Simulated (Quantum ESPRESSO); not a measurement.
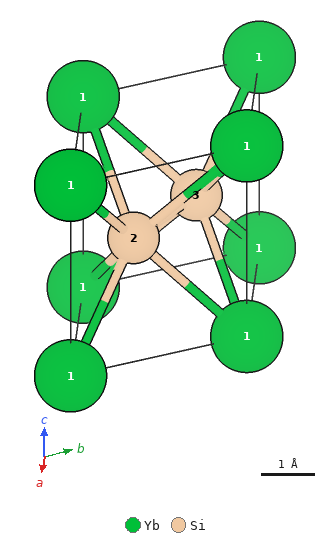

The structure (ball-and-stick view of the cell of the calculation, seen at an oblique angle; atoms are numbered from 1 in the order of the input). An atom can appear more than once, as a periodic image. Near neighbours in the periodic cell (some may lie outside the picture): Yb has 12 Si at 2.99 Å; Si has 3 Si at 2.18 Å and 6 Yb at 2.99 Å.

## YbSi$_{2}$: band-structure run (part 1 of 3)

- system: YbSi$_{2}$ (P6/mmm, 3 atoms in the cell)
- method: Kohn-Sham DFT of a periodic cell, PBEsol, SSSP 1.3 efficiency PBE, spin-polarised (Quantum ESPRESSO 7.5)

The structure derives from an entry of the Crystallography Open Database.

## Input file
```
&CONTROL
  calculation = 'scf'
  prefix = 'pwscf'
  outdir = './tmp'
  pseudo_dir = './pseudo'
  tprnfor = .true.
  tstress = .true.
  disk_io = 'low'
/
&SYSTEM
  ibrav = 0
  celldm(1) = 8
  nat = 3
  ntyp = 2
  ecutwfc = 55
  ecutrho = 440
  nbnd = 27
  input_dft = 'pbesol'
  occupations = 'smearing'
  smearing = 'fd'
  degauss = 0.00367493
  nspin = 2
  starting_magnetization(1) = 0.0417
  starting_magnetization(2) = 0
/
&ELECTRONS
  conv_thr = 6d-10
  electron_maxstep = 120
  mixing_beta = 0.3
/
ATOMIC_SPECIES
Yb   173.0540 Yb.paw.z_24.atompaw.wentzcovitch.v1.2.upf
Si    28.0850 Si.pbe-n-rrkjus_psl.1.0.0.UPF
CELL_PARAMETERS alat
  0.8907696519955   0.0000000000000   0.0000000000000
 -0.4453848259977   0.7714291475551   0.0000000000000
  0.0000000000000   0.0000000000000   0.9680122073396
ATOMIC_POSITIONS crystal
Yb     0.0000000000    0.0000000000    0.0000000000
Si     0.6666666667    0.3333333333    0.5000000000
Si     0.3333333333    0.6666666667    0.5000000000
K_POINTS automatic
8 8 7 0 0 0
```

## File bands.in
```
&CONTROL
  calculation = 'bands'
  prefix = 'pwscf'
  outdir = './tmp'
  pseudo_dir = './pseudo'
  disk_io = 'low'
  verbosity = 'high'
/
&SYSTEM
  ibrav = 0
  celldm(1) = 8
  nat = 3
  ntyp = 2
  ecutwfc = 55
  ecutrho = 440
  nbnd = 27
  input_dft = 'pbesol'
  occupations = 'smearing'
  smearing = 'fd'
  degauss = 0.00367493
  nspin = 2
  starting_magnetization(1) = 0.0417
  starting_magnetization(2) = 0
/
&ELECTRONS
  conv_thr = 1d-08
  electron_maxstep = 120
  mixing_beta = 0.3
  diago_full_acc = .true.
  startingwfc = 'random'
/
ATOMIC_SPECIES
Yb   173.0540 Yb.paw.z_24.atompaw.wentzcovitch.v1.2.upf
Si    28.0850 Si.pbe-n-rrkjus_psl.1.0.0.UPF
CELL_PARAMETERS alat
  0.8907696519955   0.0000000000000   0.0000000000000
 -0.4453848259977   0.7714291475551   0.0000000000000
  0.0000000000000   0.0000000000000   0.9680122073396
ATOMIC_POSITIONS crystal
Yb     0.0000000000    0.0000000000    0.0000000000
Si     0.6666666667    0.3333333333    0.5000000000
Si     0.3333333333    0.6666666667    0.5000000000
K_POINTS crystal
60
 0.0000000000  0.0000000000  0.0000000000 1
 0.0714285714  0.0000000000  0.0000000000 1
 0.1428571429  0.0000000000  0.0000000000 1
 0.2142857143  0.0000000000  0.0000000000 1
 0.2857142857  0.0000000000  0.0000000000 1
 0.3571428571  0.0000000000  0.0000000000 1
 0.4285714286  0.0000000000  0.0000000000 1
 0.5000000000  0.0000000000  0.0000000000 1
 0.4444444444  0.1111111111  0.0000000000 1
 0.3888888889  0.2222222222  0.0000000000 1
 0.3333333333  0.3333333333  0.0000000000 1
 0.2916666667  0.2916666667  0.0000000000 1
 0.2500000000  0.2500000000  0.0000000000 1
 0.2083333333  0.2083333333  0.0000000000 1
 0.1666666667  0.1666666667  0.0000000000 1
 0.1250000000  0.1250000000  0.0000000000 1
 0.0833333333  0.0833333333  0.0000000000 1
 0.0416666667  0.0416666667  0.0000000000 1
 0.0000000000  0.0000000000  0.0000000000 1
 0.0000000000  0.0000000000  0.0833333333 1
 0.0000000000  0.0000000000  0.1666666667 1
 0.0000000000  0.0000000000  0.2500000000 1
 0.0000000000  0.0000000000  0.3333333333 1
 0.0000000000  0.0000000000  0.4166666667 1
 0.0000000000  0.0000000000  0.5000000000 1
 0.0714285714  0.0000000000  0.5000000000 1
 0.1428571429  0.0000000000  0.5000000000 1
 0.2142857143  0.0000000000  0.5000000000 1
 0.2857142857  0.0000000000  0.5000000000 1
 0.3571428571  0.0000000000  0.5000000000 1
 0.4285714286  0.0000000000  0.5000000000 1
 0.5000000000  0.0000000000  0.5000000000 1
 0.4583333333  0.0833333333  0.5000000000 1
 0.4166666667  0.1666666667  0.5000000000 1
 0.3750000000  0.2500000000  0.5000000000 1
 0.3333333333  0.3333333333  0.5000000000 1
 0.3000000000  0.3000000000  0.5000000000 1
 0.2666666667  0.2666666667  0.5000000000 1
 0.2333333333  0.2333333333  0.5000000000 1
 0.2000000000  0.2000000000  0.5000000000 1
 0.1666666667  0.1666666667  0.5000000000 1
 0.1333333333  0.1333333333  0.5000000000 1
 0.1000000000  0.1000000000  0.5000000000 1
 0.0666666667  0.0666666667  0.5000000000 1
 0.0333333333  0.0333333333  0.5000000000 1
 0.0000000000  0.0000000000  0.5000000000 1
 0.5000000000  0.0000000000  0.5000000000 1
 0.5000000000  0.0000000000  0.4166666667 1
 0.5000000000  0.0000000000  0.3333333333 1
 0.5000000000  0.0000000000  0.2500000000 1
 0.5000000000  0.0000000000  0.1666666667 1
 0.5000000000  0.0000000000  0.0833333333 1
 0.5000000000  0.0000000000  0.0000000000 1
 0.3333333333  0.3333333333  0.0000000000 1
 0.3333333333  0.3333333333  0.0833333333 1
 0.3333333333  0.3333333333  0.1666666667 1
 0.3333333333  0.3333333333  0.2500000000 1
 0.3333333333  0.3333333333  0.3333333333 1
 0.3333333333  0.3333333333  0.4166666667 1
 0.3333333333  0.3333333333  0.5000000000 1
```

Run as:
```bash
OMP_NUM_THREADS=1 mpirun -n 2 pw.x -nk 2 -in pw.in > pw.out
OMP_NUM_THREADS=1 mpirun -n 2 pw.x -nk 2 -in bands.in > bands.out
```

## The program's output
```
This program is part of the open-source Quantum ESPRESSO suite
     for quantum simulation of materials; please cite
         "P. Giannozzi et al., J. Phys.:Condens. Matter 21 395502 (2009);
         "P. Giannozzi et al., J. Phys.:Condens. Matter 29 465901 (2017);
         "P. Giannozzi et al., J. Chem. Phys. 152 154105 (2020);
          URL
     in publications or presentations arising from this work. More details at

     file Yb.paw.z_24.atompaw.wentzcovitch.v1.2.upf: wavefunction(s)  6S 0P 5D 0D 4F 0F renormalized

     IMPORTANT: XC functional enforced from input :
     Exchange-correlation= PBESOL
                           (   1   4  10   8   0   0   0)
     Any further DFT definition will be discarded
     Please, verify this is what you really want

     Message from routine setup:
     using ibrav=0 with symmetry is DISCOURAGED, use correct ibrav instead

     K-points division:     npool     =       2
     Subspace diagonalization in iterative solution of the eigenvalue problem:
     a serial algorithm will be used

     G-vector sticks info
     --------------------
     sticks:   dense  smooth     PW     G-vecs:    dense   smooth      PW
     Sum        1531     769    223                52977    18829    3025

     Using Slab Decomposition

     bravais-lattice index     =            0
     lattice parameter (alat)  =       8.0000  a.u.
     unit-cell volume          =     340.5746 (a.u.)^3
     number of atoms/cell      =            3
     number of atomic types    =            2
     number of electrons       =        32.00
     number of Kohn-Sham states=           27
     kinetic-energy cutoff     =      55.0000  Ry
     charge density cutoff     =     440.0000  Ry
     scf convergence threshold =      6.0E-10
     mixing beta               =       0.3000
     number of iterations used =            8  plain     mixing
     Exchange-correlation= PBESOL
                           (   1   4  10   8   0   0   0)

     celldm(1)=   8.000000  celldm(2)=   0.000000  celldm(3)=   0.000000
     celldm(4)=   0.000000  celldm(5)=   0.000000  celldm(6)=   0.000000

     crystal axes: (cart. coord. in units of alat)
               a(1) = (   0.890770   0.000000   0.000000 )
               a(2) = (  -0.445385   0.771429   0.000000 )
               a(3) = (   0.000000   0.000000   0.968012 )

     reciprocal axes: (cart. coord. in units 2 pi/alat)
               b(1) = (  1.122625  0.648148 -0.000000 )
               b(2) = (  0.000000  1.296295  0.000000 )
               b(3) = (  0.000000 -0.000000  1.033045 )

     PseudoPot. # 1 for Yb read from file:
     Yb.paw.z_24.atompaw.wentzcovitch.v1.2.upf
     Pseudo is Projector augmented-wave + core cor, Zval = 24.0
     Generated using ATOMPAW code
     Shape of augmentation charge: BESSEL
     Using radial grid of 1117 points,  8 beta functions with:
                l(1) =   0
                l(2) =   0
                l(3) =   1
                l(4) =   1
                l(5) =   2
                l(6) =   2
                l(7) =   3
                l(8) =   3
     Q(r) pseudized with 0 coefficients

     PseudoPot. # 2 for Si read from file:
     Si.pbe-n-rrkjus_psl.1.0.0.UPF
     Pseudo is Ultrasoft + core correction, Zval =  4.0
     Generated using "atomic" code by A. Dal Corso  v.5.1
     Using radial grid of 1141 points,  6 beta functions with:
                l(1) =   0
                l(2) =   0
                l(3) =   1
                l(4) =   1
                l(5) =   2
                l(6) =   2
     Q(r) pseudized with 0 coefficients

     atomic species   valence    mass     pseudopotential
     Yb               24.00   173.05400     Yb( 1.00)
     Si                4.00    28.08500     Si( 1.00)

     Starting magnetic structure
     atomic species   magnetization
     Yb              0.042
     Si              0.000

     24 Sym. Ops., with inversion, found

   Cartesian axes

     site n.     atom                  positions (alat units)
         1        Yb     tau(   1) = (   0.0000000   0.0000000   0.0000000  )
         2        Si     tau(   2) = (   0.4453848   0.2571430   0.4840061  )
         3        Si     tau(   3) = (  -0.0000000   0.5142861   0.4840061  )

     number of k points=    40  Fermi-Dirac smearing, width (Ry)=  0.0037
                       cart. coord. in units 2pi/alat
        k(    1) = (   0.0000000   0.0000000   0.0000000), wk =   0.0022321
        k(    2) = (   0.0000000   0.0000000   0.1475778), wk =   0.0044643
        k(    3) = (   0.0000000   0.0000000   0.2951557), wk =   0.0044643
        k(    4) = (   0.0000000   0.0000000   0.4427335), wk =   0.0044643
        k(    5) = (   0.0000000   0.1620369   0.0000000), wk =   0.0133929
        k(    6) = (   0.0000000   0.1620369   0.1475778), wk =   0.0267857
        k(    7) = (   0.0000000   0.1620369   0.2951557), wk =   0.0267857
        k(    8) = (   0.0000000   0.1620369   0.4427335), wk =   0.0267857
        k(    9) = (   0.0000000   0.3240738   0.0000000), wk =   0.0133929
        k(   10) = (   0.0000000   0.3240738   0.1475778), wk =   0.0267857
        k(   11) = (   0.0000000   0.3240738   0.2951557), wk =   0.0267857
        k(   12) = (   0.0000000   0.3240738   0.4427335), wk =   0.0267857
        k(   13) = (   0.0000000   0.4861107   0.0000000), wk =   0.0133929
        k(   14) = (   0.0000000   0.4861107   0.1475778), wk =   0.0267857
        k(   15) = (   0.0000000   0.4861107   0.2951557), wk =   0.0267857
        k(   16) = (   0.0000000   0.4861107   0.4427335), wk =   0.0267857
        k(   17) = (   0.0000000  -0.6481477   0.0000000), wk =   0.0066964
        k(   18) = (   0.0000000  -0.6481477   0.1475778), wk =   0.0133929
        k(   19) = (   0.0000000  -0.6481477   0.2951557), wk =   0.0133929
        k(   20) = (   0.0000000  -0.6481477   0.4427335), wk =   0.0133929
        k(   21) = (   0.1403281   0.2430554   0.0000000), wk =   0.0133929
        k(   22) = (   0.1403281   0.2430554   0.1475778), wk =   0.0267857
        k(   23) = (   0.1403281   0.2430554   0.2951557), wk =   0.0267857
        k(   24) = (   0.1403281   0.2430554   0.4427335), wk =   0.0267857
        k(   25) = (   0.1403281   0.4050923   0.0000000), wk =   0.0267857
        k(   26) = (   0.1403281   0.4050923   0.1475778), wk =   0.0535714
        k(   27) = (   0.1403281   0.4050923   0.2951557), wk =   0.0535714
        k(   28) = (   0.1403281   0.4050923   0.4427335), wk =   0.0535714
        k(   29) = (   0.1403281   0.5671292   0.0000000), wk =   0.0267857
        k(   30) = (   0.1403281   0.5671292   0.1475778), wk =   0.0535714
        k(   31) = (   0.1403281   0.5671292   0.2951557), wk =   0.0535714
        k(   32) = (   0.1403281   0.5671292   0.4427335), wk =   0.0535714
        k(   33) = (   0.2806562   0.4861107   0.0000000), wk =   0.0133929
        k(   34) = (   0.2806562   0.4861107   0.1475778), wk =   0.0267857
        k(   35) = (   0.2806562   0.4861107   0.2951557), wk =   0.0267857
        k(   36) = (   0.2806562   0.4861107   0.4427335), wk =   0.0267857
        k(   37) = (   0.2806562   0.6481477   0.0000000), wk =   0.0133929
        k(   38) = (   0.2806562   0.6481477   0.1475778), wk =   0.0267857
        k(   39) = (   0.2806562   0.6481477   0.2951557), wk =   0.0267857
        k(   40) = (   0.2806562   0.6481477   0.4427335), wk =   0.0267857

     Dense  grid:    52977 G-vectors     FFT dimensions: (  48,  48,  54)

     Smooth grid:    18829 G-vectors     FFT dimensions: (  36,  36,  40)

     Generating pointlists ...
     new r_m :   0.2913 (alat units)  2.3305 (a.u.) for type    1
     new r_m :   0.2121 (alat units)  1.6971 (a.u.) for type    2

     Initial potential from superposition of free atoms

     starting charge      31.9949, renormalised to      32.0000
     Starting wfcs are   40 randomized atomic wfcs
     Checking if some PAW data can be deallocated...

     Self-consistent Calculation

     iteration #  1     ecut=    55.00 Ry     beta= 0.30
     Davidson diagonalization with overlap
     ethr =  1.00E-02,  avg # of iterations =  7.1

     Threshold (ethr) on eigenvalues was too large:
     Diagonalizing with lowered threshold

     Davidson diagonalization with overlap
     ethr =  8.66E-04,  avg # of iterations =  1.5

     total energy              =   -1025.07842376 Ry
     estimated scf accuracy    <       0.27600364 Ry

     total magnetization       =     0.05 Bohr mag/cell
     absolute magnetization    =     0.06 Bohr mag/cell

     iteration #  2     ecut=    55.00 Ry     beta= 0.30
     Davidson diagonalization with overlap
     ethr =  8.63E-04,  avg # of iterations =  2.8

     total energy              =   -1024.63919406 Ry
     estimated scf accuracy    <       5.94166007 Ry

     total magnetization       =     2.00 Bohr mag/cell
     absolute magnetization    =     2.09 Bohr mag/cell

     iteration #  3     ecut=    55.00 Ry     beta= 0.30
     Davidson diagonalization with overlap
     ethr =  8.63E-04,  avg # of iterations =  2.0

     total energy              =   -1025.22664433 Ry
     estimated scf accuracy    <       0.11813526 Ry

     total magnetization       =     0.04 Bohr mag/cell
     absolute magnetization    =     0.06 Bohr mag/cell

     iteration #  4     ecut=    55.00 Ry     beta= 0.30
     Davidson diagonalization with overlap
     ethr =  3.69E-04,  avg # of iterations =  1.1

     total energy              =   -1025.22467003 Ry
     estimated scf accuracy    <       0.03568345 Ry

     total magnetization       =     0.04 Bohr mag/cell
     absolute magnetization    =     0.07 Bohr mag/cell

     iteration #  5     ecut=    55.00 Ry     beta= 0.30
     Davidson diagonalization with overlap
     ethr =  1.12E-04,  avg # of iterations =  1.9

     total energy              =   -1025.22830795 Ry
     estimated scf accuracy    <       0.00075854 Ry

     total magnetization       =     0.03 Bohr mag/cell
     absolute magnetization    =     0.07 Bohr mag/cell

     iteration #  6     ecut=    55.00 Ry     beta= 0.30
     Davidson diagonalization with overlap
     c_bands:  2 eigenvalues not converged
     ethr =  2.37E-06,  avg # of iterations =  8.8

     total energy              =   -1025.22850568 Ry
     estimated scf accuracy    <       0.00047124 Ry

     total magnetization       =     0.02 Bohr mag/cell
     absolute magnetization    =     0.05 Bohr mag/cell

     iteration #  7     ecut=    55.00 Ry     beta= 0.30
     Davidson diagonalization with overlap
     ethr =  1.47E-06,  avg # of iterations =  1.7

     total energy              =   -1025.22864477 Ry
     estimated scf accuracy    <       0.00020049 Ry

     total magnetization       =     0.01 Bohr mag/cell
     absolute magnetization    =     0.04 Bohr mag/cell

     iteration #  8     ecut=    55.00 Ry     beta= 0.30
     Davidson diagonalization with overlap
     ethr =  6.27E-07,  avg # of iterations =  1.5

     total energy              =   -1025.22856871 Ry
     estimated scf accuracy    <       0.00061003 Ry

     total magnetization       =    -0.00 Bohr mag/cell
     absolute magnetization    =     0.00 Bohr mag/cell

     iteration #  9     ecut=    55.00 Ry     beta= 0.30
     Davidson diagonalization with overlap
     ethr =  6.27E-07,  avg # of iterations =  1.3

     total energy              =   -1025.22865723 Ry
     estimated scf accuracy    <       0.00001928 Ry

     total magnetization       =     0.00 Bohr mag/cell
     absolute magnetization    =     0.01 Bohr mag/cell

     iteration # 10     ecut=    55.00 Ry     beta= 0.30
     Davidson diagonalization with overlap
     ethr =  6.02E-08,  avg # of iterations =  1.5
```

The PBEsol band structure behind this (3 atoms in its input) needed 3.4 min of wall time on 2 MPI ranks of Arm Neoverse V1. The host was shared with other jobs, which can slow a run.
